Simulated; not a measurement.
# Preparing K3SO4F (P-43m) as a host crystal, part 2 of 3

Aim: the runs on the perfect crystal K3SO4F (P-43m) that a defect calculation needs first.

Plane-wave PAW DFT, PBEsol; relaxation of the host's cell and atoms; PAW set soft_1 (the session's first sound run).

So far: Set-up; Host cell relaxation. The relaxed cell has a = 5.382 Å (conventional setting).

## (3) Dielectric tensors of the host

The response to a uniform electric field gives the electronic dielectric tensor.

This step: plane-wave PAW DFPT, PBEsol; dielectric tensors, Born charges and zone-centre modes of the host; PAW set soft_1.

eps/input.yaml

```yaml
crystal:
  lattice:
    - [5.3816823237, 0.0, 0.0]
    - [0.0, 5.3816823237, 0.0]
    - [0.0, 0.0, 5.3816823237]
  atoms:
    - { symbol: K, position: [0.5, 0.0, 0.0] }
    - { symbol: K, position: [0.0, 0.0, 0.5] }
    - { symbol: K, position: [0.0, 0.5, 0.0] }
    - { symbol: S, position: [0.5, 0.5, 0.5] }
    - { symbol: O, position: [0.3398473969, 0.3398473969, 0.6601526031] }
    - { symbol: O, position: [0.3398473969, 0.6601526031, 0.3398473969] }
    - { symbol: O, position: [0.6601526031, 0.3398473969, 0.3398473969] }
    - { symbol: O, position: [0.6601526031, 0.6601526031, 0.6601526031] }
    - { symbol: F, position: [0.0, 0.0, 0.0] }
basis:
  ecutwfc: 420
hamiltonian:
  xc: pbesol
  pseudopotentials: { kind: paw, paw: { folder: soft_1 }, xc_functional: pbe }
kpoints:
  mp_grid: { grid: [5, 5, 5] }
scf:
  occupations: { method: fixed }
  max_iter: 100
phonons:
  method: dfpt
  dielectric: true
  rigid_motions: translations
```

Command:

```console
$ dft run input.yaml --threads 4 --pin off --max-ram 15073MiB --backend cpu --events-out ev --progress --plain --runs-dir out
```

Numbers of over 12 decimals in the logs are rounded to 6 here.

Log:

```text
[...]
Crystal: 9 atoms, lattice volume = 155.867 Å³
Basis set: ecut = 420 eV, 2969 PW (Γ), exchange–correlation on 72×72×72 points (8 copies of the dense FFT grid, shifted against one another)
Bands: 41, of which v1, the nominal top of the filled ones, is band 32 counted from 1 (31 counted from 0)
Symmetry: 24 space group operations
k-points: 63 of 125 (irreducible under 1 space group operation, time reversal used)
[...]
SCF iter   1: F=—  HF=-8491.451270 eV  |F-HF|=—  |Δ(HF+E_count)|=         —  Δρ=1.22e-1  dr2=2.87e1  ethr=3.10e-3  ⟨swp⟩=5.4  Hψ=11093  notcnv=0  defer=336
[...]
SCF iter  13: F=-8482.807253 eV  HF=-8482.807253 eV  |F-HF|=1.46e-11  |Δ(HF+E_count)|=  3.64e-11  Δρ=6.40e-8  dr2=8.17e-12  ethr=1.00e-12  ⟨swp⟩=5.7  Hψ=12626  notcnv=0
SCF 1 converged in 13 iterations: F = -8482.807253 eV  dr2 = 8.17e-12
[...]
NSCF: frozen V_eff on 7 k-points
DFPT response loops at Γ: preconditioner auto → none (the input reference at scf.mixing.eps_inf says where Resta's filter doesn't serve); β = 0.50; Broyden in place of MSR1
SCF converged after 13 iterations
Free energy (F): -8482.807253 eV
[...]
Internal energy: -8482.807253 eV  (E = F + TS)
E sigma→0 (E₀):  -8482.807253 eV
Fermi energy:    2.696122 eV
[...]
--- Band table (eV; the first three rows and the last of 63) ---
[...]
[... further k-points left out ...]
--- Phonons (Γ-DFPT): 5 representative perturbations + reference, on 63 of 125 k-points (Σ response iterations 20) ---
  k mesh reduced under 1 symmetry operation, with k and −k counted as one. Each operation leaves every solved perturbation unchanged. A smaller set is not considered because the run solves the response to a homogeneous field
  ASR residual: 2.713e-4 → 0.000e0 eV/Å²; symmetrization residual: 7.488e-6 eV/Å²
  ASR residual per site (eV/Å²): 2.47e-4 2.47e-4 2.47e-4 1.13e-5 3.03e-5 3.03e-5 3.03e-5 3.03e-5 2.71e-4
  Γ frequencies (cm⁻¹): 0.00 0.00 0.00 53.87 53.87 53.87 124.32 124.32 124.32 150.70 150.70 150.70 159.91 159.91 159.91 169.53 169.53 169.53 436.46 436.46 585.95 585.95 585.95 957.45 1084.16 1084.16 1084.16
  ε∞ (high-frequency dielectric tensor):
        2.194182    -0.000000    -0.000000
        0.000000     2.194182     0.000000
       -0.000000     0.000000     2.194182
  ε⁰ (static dielectric tensor: ions relaxed, cell fixed):
        5.753641    -0.000000    -0.000000
       -0.000000     5.753641     0.000000
       -0.000000     0.000000     5.753641
  ε⁰ − ε∞ (ionic part):
        3.559459    -0.000000    -0.000000
       -0.000000     3.559459     0.000000
       -0.000000     0.000000     3.559459
  softest optical mode at Γ: 53.87 cm⁻¹; the repairs (sum rule, projections) moved no ω² at Γ by more than (2.71 cm⁻¹)²
  Born effective charges Z* (e; rows j = field, columns β = displacement):
    site 0:
         1.13417   -0.00000   -0.00000
         0.00000    1.20965    0.00000
        -0.00000    0.00000    1.20965
    site 1:
         1.20965   -0.00000   -0.00000
         0.00000    1.20965    0.00000
        -0.00000    0.00000    1.13417
    site 2:
         1.20965   -0.00000   -0.00000
         0.00000    1.13417    0.00000
         0.00000   -0.00000    1.20965
    site 3:
         3.25516   -0.00000   -0.00000
         0.00000    3.25516    0.00000
         0.00000   -0.00000    3.25516
    site 4:
        -1.40647   -0.43481    0.43481
        -0.43481   -1.40647    0.43481
         0.43481    0.43481   -1.40647
    site 5:
        -1.40647    0.43481   -0.43481
         0.43481   -1.40647    0.43481
        -0.43481    0.43481   -1.40647
    site 6:
        -1.40647    0.43481    0.43481
         0.43481   -1.40647   -0.43481
         0.43481   -0.43481   -1.40647
    site 7:
        -1.40647   -0.43481   -0.43481
        -0.43481   -1.40647   -0.43481
        -0.43481   -0.43481   -1.40647
    site 8:
        -1.18274   -0.00000   -0.00000
         0.00000   -1.18274    0.00000
        -0.00000    0.00000   -1.18274
  Z* charge neutrality: 3.372e-5 e pre-enforcement
  k-mesh period / interband length: 26.9 Å / 0.92 Å = 29.13 at k = (0.0000, 0.0000, 0.0000), direct gap 5.096 eV — 14 or more, which is no proof of convergence
  optical modes at Γ without the LO–TO term, one row a degenerate level:
      ω (cm⁻¹)  modes    IR ((D/Å)²/amu)
         53.87      3             0.0000
        124.32      3             2.7092
        150.70      3             0.0000
        159.91      3             5.5295
[...]
optical modes at Γ + LO–TO along q̂ = [1.0000, 0.0000, 0.0000]:
      ω (cm⁻¹)  modes    IR ((D/Å)²/amu)
[...]
optical modes at Γ + LO–TO along q̂ = [0.0000, 1.0000, 0.0000]:
      ω (cm⁻¹)  modes    IR ((D/Å)²/amu)
[...]
optical modes at Γ + LO–TO along q̂ = [0.0000, 0.0000, 1.0000]:
      ω (cm⁻¹)  modes    IR ((D/Å)²/amu)
[...]
129.73      1             0.0490
        150.70      3             0.0000
        159.91      2             3.6863
        163.37      1             0.0115
        169.53      2             6.3389
        242.65      1             4.5420
        436.46      2             0.0000
        585.95      2             2.6721
        592.85      1             1.2687
        957.45      1             0.0000
       1084.16      2            36.2983
       1137.12      1            19.5297
```

Elapsed: 85 s, on 4 threads of Arm Neoverse V2, shared host; peak memory 1.8 GiB.

Electronic dielectric tensor:

```
2.19 0.00 0.00
0.00 2.19 0.00
0.00 0.00 2.19
```

Static dielectric tensor:

```
5.75 0.00 0.00
0.00 5.75 0.00
0.00 0.00 5.75
```

The electronic dielectric tensor is isotropic, 2.19. The static dielectric tensor is isotropic, 5.75.

## (4) Primitive cell on a dense mesh

A dense mesh gives the host's converged energy, against which the supercell's sampling is tested.

This step: plane-wave PAW DFT, PBEsol; single point of the host's primitive cell on a dense mesh; PAW set soft_1.

dense/input.yaml, as its differences from eps/input.yaml of step 3:

```diff
@@ -17,2 +17,3 @@
   ecutwfc: 420
+  xc_grid: 2
 hamiltonian:
@@ -23,7 +24,3 @@
 scf:
-  occupations: { method: fixed }
-  max_iter: 100
-phonons:
-  method: dfpt
-  dielectric: true
-  rigid_motions: translations
+  occupations: { method: fermi_dirac, width: 0.01 }
+  max_iter: 80
```

Log:

```text
[...]
Crystal: 9 atoms, lattice volume = 155.867 Å³
Basis set: ecut = 420 eV, 2969 PW (Γ), exchange–correlation on 72×72×72 points (8 copies of the dense FFT grid, shifted against one another)
Bands: 41, of which v1, the nominal top of the filled ones, is band 32 counted from 1 (31 counted from 0)
Symmetry: 24 space group operations
[...]
k-points: 10 of 125 (time reversal used)
[...]
SCF iter   1: F=—  HF=-8491.452936 eV  |F-HF|=—  |Δ(HF+E_count)|=         —  Δρ=1.22e-1  dr2=2.88e1  ethr=3.10e-3  ⟨swp⟩=11.2  Hψ=2475  notcnv=0
[...]
SCF iter   9: F=-8482.807253 eV  HF=-8482.807253 eV  |F-HF|=1.56e-8  |Δ(HF+E_count)|=   1.57e-6  Δρ=7.45e-6  dr2=8.51e-8  ethr=2.44e-10  ⟨swp⟩=2.0  Hψ=1356  notcnv=0
SCF 1 converged in 9 iterations: F = -8482.807253 eV  dr2 = 8.51e-8
[...]
SCF converged after 9 iterations
Free energy (F): -8482.807253 eV
[...]
Internal energy: -8482.807253 eV  (E = F + TS)
E sigma→0 (E₀):  -8482.807253 eV
Fermi energy:    5.255701 eV
[...]
```

It took 1.7 s on 4 threads; peak memory 0.41 GiB.

## (5) Self-consistent run

This step: plane-wave PAW DFT, PBEsol; single point of the defect-free supercell, a test of its k-points; PAW set soft_1.

System of this step: K3SO4F (P-43m). It takes space group P-43m (No. 215, cubic). The conventional cell has a = 5.382 Å, b = 5.382 Å, c = 5.382 Å, α = 90.00°, β = 90.00°, γ = 90.00°. K has 2 F at 2.69 Å and 4 O at 2.73 Å nearest. S has 4 O at 1.49 Å nearest. O has 1 S at 1.49 Å and 3 K at 2.73 Å nearest. Nearest to F lie 6 K at 2.69 Å. Farther neighbours and most contacts between anions are not listed.

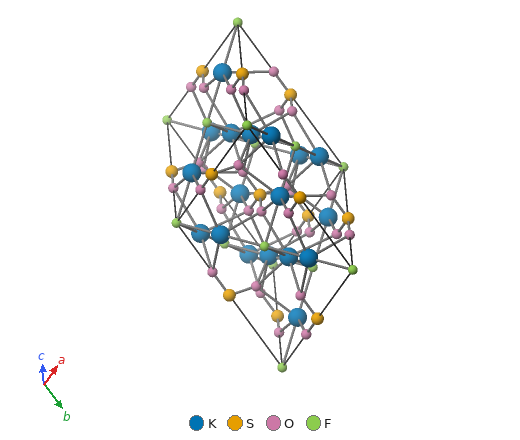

The cell of this step (potassium blue, sulfur orange, oxygen pink, fluorine green). Some periodic images of atoms are drawn too.

pristine.sampling/input.yaml

```yaml
crystal:
  lattice:
    - [-5.3816823237, 5.3816823237, 5.3816823237]
    - [5.3816823237, -5.3816823237, 5.3816823237]
    - [5.3816823237, 5.3816823237, -5.3816823237]
  atoms:
    - { symbol: K, position: [0.0, 0.25, 0.25] }
    - { symbol: K, position: [0.0, 0.75, 0.75] }
    - { symbol: K, position: [0.5, 0.25, 0.75] }
    - { symbol: K, position: [0.5, 0.75, 0.25] }
    - { symbol: K, position: [0.25, 0.25, 0.0] }
    - { symbol: K, position: [0.25, 0.75, 0.5] }
    - { symbol: K, position: [0.75, 0.25, 0.5] }
    - { symbol: K, position: [0.75, 0.75, 0.0] }
    - { symbol: K, position: [0.25, 0.0, 0.25] }
    - { symbol: K, position: [0.25, 0.5, 0.75] }
    - { symbol: K, position: [0.75, 0.0, 0.75] }
    - { symbol: K, position: [0.75, 0.5, 0.25] }
    - { symbol: S, position: [0.0, 0.0, 0.5] }
    - { symbol: S, position: [0.0, 0.5, 0.0] }
    - { symbol: S, position: [0.5, 0.0, 0.0] }
    - { symbol: S, position: [0.5, 0.5, 0.5] }
    - { symbol: O, position: [0.0, 0.0, 0.3398473969] }
    - { symbol: O, position: [0.0, 0.5, 0.8398473969] }
    - { symbol: O, position: [0.5, 0.0, 0.8398473969] }
    - { symbol: O, position: [0.5, 0.5, 0.3398473969] }
    - { symbol: O, position: [0.0, 0.3398473969, 0.0] }
    - { symbol: O, position: [0.0, 0.8398473969, 0.5] }
    - { symbol: O, position: [0.5, 0.3398473969, 0.5] }
    - { symbol: O, position: [0.5, 0.8398473969, 0.0] }
    - { symbol: O, position: [0.3398473969, 0.0, 0.0] }
    - { symbol: O, position: [0.3398473969, 0.5, 0.5] }
    - { symbol: O, position: [0.8398473969, 0.0, 0.5] }
    - { symbol: O, position: [0.8398473969, 0.5, 0.0] }
    - { symbol: O, position: [0.1601526031, 0.1601526031, 0.6601526031] }
    - { symbol: O, position: [0.1601526031, 0.6601526031, 0.1601526031] }
    - { symbol: O, position: [0.6601526031, 0.1601526031, 0.1601526031] }
    - { symbol: O, position: [0.6601526031, 0.6601526031, 0.6601526031] }
    - { symbol: F, position: [0.0, 0.0, 0.0] }
    - { symbol: F, position: [0.0, 0.5, 0.5] }
    - { symbol: F, position: [0.5, 0.0, 0.5] }
    - { symbol: F, position: [0.5, 0.5, 0.0] }
basis:
  ecutwfc: 420
  xc_grid: 2
hamiltonian:
  xc: pbesol
  pseudopotentials: { kind: paw, paw: { folder: soft_1 }, xc_functional: pbe }
kpoints:
  mp_grid: { grid: [1, 1, 1] }
scf:
  occupations: { method: fermi_dirac, width: 0.01 }
  max_iter: 80
```

Log:

```text
[...]
Crystal: 36 atoms, lattice volume = 623.468 Å³
Basis set: ecut = 420 eV, 12113 PW (Γ), exchange–correlation on 128×128×128 points (8 copies of the dense FFT grid, shifted against one another)
Bands: 164, of which v1, the nominal top of the filled ones, is band 128 counted from 1 (127 counted from 0)
Symmetry: 96 space group operations
[...]
k-points: 1
[...]
SCF iter   1: F=—  HF=-33965.467605 eV  |F-HF|=—  |Δ(HF+E_count)|=         —  Δρ=1.21e-1  dr2=1.13e2  ethr=3.10e-3  ⟨swp⟩=6.0  Hψ=714  notcnv=0  defer=18
[...]
SCF iter   9: F=-33931.116860 eV  HF=-33931.116860 eV  |F-HF|=3.66e-7  |Δ(HF+E_count)|=   1.12e-5  Δρ=7.36e-6  dr2=3.76e-7  ethr=2.44e-10  ⟨swp⟩=3.0  Hψ=500  notcnv=0
SCF 1 converged in 9 iterations: F = -33931.116860 eV  dr2 = 3.76e-7
[...]
SCF converged after 9 iterations
Free energy (F): -33931.116860 eV
[...]
Internal energy: -33931.116860 eV  (E = F + TS)
E sigma→0 (E₀):  -33931.116860 eV
Fermi energy:    5.248871 eV
[...]
```

Elapsed: 1.9 s, on 4 threads; peak memory 0.66 GiB; 6.8 s of CPU time.

This step gave:

| Quantity | Value |
| --- | --- |
| energy over dense mesh | 0.003115 eV/atom |

## (6) Defect free supercell relaxed from its symmetric sites

This cell, the one that will hold the defects, is built from the relaxed host. Its coarser k-points can move the atoms a little, so it is relaxed from the symmetric sites, as the reference for the test of stability.

This step: plane-wave PAW DFT, PBEsol; relaxation of the defect-free supercell from its symmetric sites; PAW set soft_1.

pristine.symmetric/input.yaml, as its differences from pristine.sampling/input.yaml of step 5:

```diff
@@ -53 +53,12 @@
   max_iter: 80
+output:
+  forces: true
+relax:
+  f_tol: 0.01
+  max_steps: 60
+  escape_saddle: false
+checkpoint:
+  write: "../pristine.symmetric.run"
+  compress: false
+  write_wavefunctions: false
+  write_every: 100000
```

Log:

```text
[...]
Crystal: 36 atoms, lattice volume = 623.468 Å³
Basis set: ecut = 420 eV, 12113 PW (Γ), exchange–correlation on 128×128×128 points (8 copies of the dense FFT grid, shifted against one another)
Bands: 164, of which v1, the nominal top of the filled ones, is band 128 counted from 1 (127 counted from 0)
Symmetry: 96 space group operations
[...]
k-points: 1
[...]
SCF iter   1: F=—  HF=-33965.467604 eV  |F-HF|=—  |Δ(HF+E_count)|=         —  Δρ=1.21e-1  dr2=1.13e2  ethr=3.10e-3  ⟨swp⟩=6.0  Hψ=714  notcnv=0  defer=18
[...]
SCF iter   9: F=-33931.116860 eV  HF=-33931.116860 eV  |F-HF|=4.53e-7  |Δ(HF+E_count)|=   1.16e-5  Δρ=7.20e-6  dr2=3.88e-7  ethr=9.77e-10  ⟨swp⟩=5.0  Hψ=564  notcnv=0
SCF 1 converged in 9 iterations: F = -33931.116860 eV  dr2 = 3.88e-7
[...]
relax step   1: F+E_penalty+E_count = -33931.11686003 eV  Δ(F+E_penalty+E_count) = +0.000e0 eV  max|allowed force component| = 2.693e-3 eV/Å  Δτ_max = 0.0000 Å  (9 SCF iters, dr2 threshold 2.50e-6 eV, accepted)
[...]
SCF iter   3: F=-33931.116860 eV  HF=-33931.116860 eV  |F-HF|=1.61e-8  |Δ(HF+E_count)|=   2.55e-7  Δρ=3.84e-6  dr2=6.68e-8  ethr=3.91e-11  ⟨swp⟩=5.0  Hψ=532  notcnv=0
SCF 2 converged in 3 iterations: F = -33931.116860 eV  dr2 = 6.68e-8
relax step   2: F+E_penalty+E_count = -33931.11686010 eV  Δ(F+E_penalty+E_count) = -6.800e-8 eV  max|allowed force component| = 2.692e-3 eV/Å  Δτ_max = 0.0000 Å  (3 SCF iters, accepted)
SCF converged after 3 iterations
Free energy (F): -33931.116860 eV
[...]
Internal energy: -33931.116860 eV  (E = F + TS)
E sigma→0 (E₀):  -33931.116860 eV
Fermi energy:    5.248838 eV
[...]
--- Forces (eV/Å), atoms counted from 1 ---
  atom   1  K     -0.00000000    -0.00000000     0.00000000
  atom   2  K     -0.00000000    -0.00000000     0.00000000
  atom   3  K     -0.00000000    -0.00000000     0.00000000
  atom   4  K     -0.00000000    -0.00000000     0.00000000
  atom   5  K     -0.00000000    -0.00000000     0.00000000
  atom   6  K     -0.00000000    -0.00000000    -0.00000000
  atom   7  K     -0.00000000    -0.00000000     0.00000000
  atom   8  K     -0.00000000     0.00000000     0.00000000
  atom   9  K     -0.00000000     0.00000000    -0.00000000
  atom  10  K     -0.00000000     0.00000000    -0.00000000
  atom  11  K     -0.00000000     0.00000000    -0.00000000
  atom  12  K     -0.00000000     0.00000000    -0.00000000
  atom  13  S     -0.00000000     0.00000000     0.00000000
  atom  14  S     -0.00000000    -0.00000000    -0.00000000
  atom  15  S     -0.00000000     0.00000000    -0.00000000
  atom  16  S     -0.00000000     0.00000000     0.00000000
  atom  17  O      0.00269232     0.00269232    -0.00269232
  atom  18  O      0.00269232     0.00269232    -0.00269232
  atom  19  O      0.00269232     0.00269232    -0.00269232
  atom  20  O      0.00269232     0.00269232    -0.00269232
  atom  21  O      0.00269232    -0.00269232     0.00269232
  atom  22  O      0.00269232    -0.00269232     0.00269232
  atom  23  O      0.00269232    -0.00269232     0.00269232
  atom  24  O      0.00269232    -0.00269232     0.00269232
  atom  25  O     -0.00269232     0.00269232     0.00269232
  atom  26  O     -0.00269232     0.00269232     0.00269232
  atom  27  O     -0.00269232     0.00269232     0.00269232
  atom  28  O     -0.00269232     0.00269232     0.00269232
  atom  29  O     -0.00269232    -0.00269232    -0.00269232
  atom  30  O     -0.00269232    -0.00269232    -0.00269232
  atom  31  O     -0.00269232    -0.00269232    -0.00269232
  atom  32  O     -0.00269232    -0.00269232    -0.00269232
  atom  33  F     -0.00000000    -0.00000000     0.00000000
  atom  34  F     -0.00000000     0.00000000     0.00000000
  atom  35  F     -0.00000000    -0.00000000     0.00000000
  atom  36  F     -0.00000000     0.00000000    -0.00000000
  max |Σ_I F_I| component: 9.54e-18 eV/Å
--- Relaxed structure (2 steps of the walk, 2 accepted, 0 SCFs on fresh bases) ---
  F+E_penalty+E_count = -33931.11686010 eV   max|allowed force component| = 2.692e-3 eV/Å
  atoms:
    - { symbol: K, position: [0.0, 0.25, 0.25] }
    - { symbol: K, position: [0.0, 0.750000, 0.750000] }
    - { symbol: K, position: [0.5, 0.250000, 0.75] }
    - { symbol: K, position: [0.500000, 0.75, 0.25] }
    - { symbol: K, position: [0.25, 0.25, 0.0] }
    - { symbol: K, position: [0.250000, 0.75, 0.500000] }
    - { symbol: K, position: [0.75, 0.250000, 0.500000] }
    - { symbol: K, position: [0.750000, 0.750000, 0.0] }
    - { symbol: K, position: [0.25, 0.0, 0.25] }
    - { symbol: K, position: [0.250000, 0.5, 0.75] }
    - { symbol: K, position: [0.750000, 0.0, 0.750000] }
    - { symbol: K, position: [0.75, 0.500000, 0.25] }
    - { symbol: S, position: [0.0, 0.0, 0.5] }
    - { symbol: S, position: [0.0, 0.5, 0.0] }
    - { symbol: S, position: [0.5, 0.0, 0.0] }
    - { symbol: S, position: [0.5, 0.5, 0.5] }
    - { symbol: O, position: [0.0, 0.0, 0.3398473969] }
    - { symbol: O, position: [0.0, 0.5, 0.8398473969] }
    - { symbol: O, position: [0.5, 0.0, 0.8398473969] }
    - { symbol: O, position: [0.5, 0.5, 0.3398473969] }
    - { symbol: O, position: [0.0, 0.3398473969, 0.0] }
    - { symbol: O, position: [0.0, 0.8398473969, 0.5] }
    - { symbol: O, position: [0.5, 0.3398473969, 0.5] }
    - { symbol: O, position: [0.5, 0.8398473969, 0.0] }
    - { symbol: O, position: [0.3398473969, 0.0, 0.0] }
    - { symbol: O, position: [0.3398473969, 0.5, 0.5] }
    - { symbol: O, position: [0.8398473969, 0.0, 0.5] }
    - { symbol: O, position: [0.8398473969, 0.5, 0.0] }
    - { symbol: O, position: [0.160153, 0.160153, 0.6601526031] }
    - { symbol: O, position: [0.1601526031, 0.6601526031, 0.1601526031] }
    - { symbol: O, position: [0.6601526031, 0.1601526031, 0.1601526031] }
    - { symbol: O, position: [0.6601526031, 0.6601526031, 0.6601526031] }
    - { symbol: F, position: [0.0, 0.0, 0.0] }
    - { symbol: F, position: [0.0, 0.5, 0.5] }
    - { symbol: F, position: [0.5, 0.0, 0.5] }
    - { symbol: F, position: [0.5, 0.5, 0.0] }
```

Wall time 2.9 s (4 threads); peak memory 0.69 GiB.

Hardly anything moved in the relaxation; the energy changed by under 0.2 meV an atom.

[end of part 2 of 3]

[Logs are printed without paths, hosts, clocks, repeated set-up lines and the standing remarks that a program may print on its own settings, such as how far it seeks lower states.]

[Hosts, paths, dates, database ids (printed as entryN), source tags and the programs' standing remarks are cut or masked in the printed files.]

[Runs of the host that timed out are not shown.]

[For some hosts the program warned that the k-mesh of the response run may be too coarse for force constants and the static dielectric constant; such warnings are not always shown.]
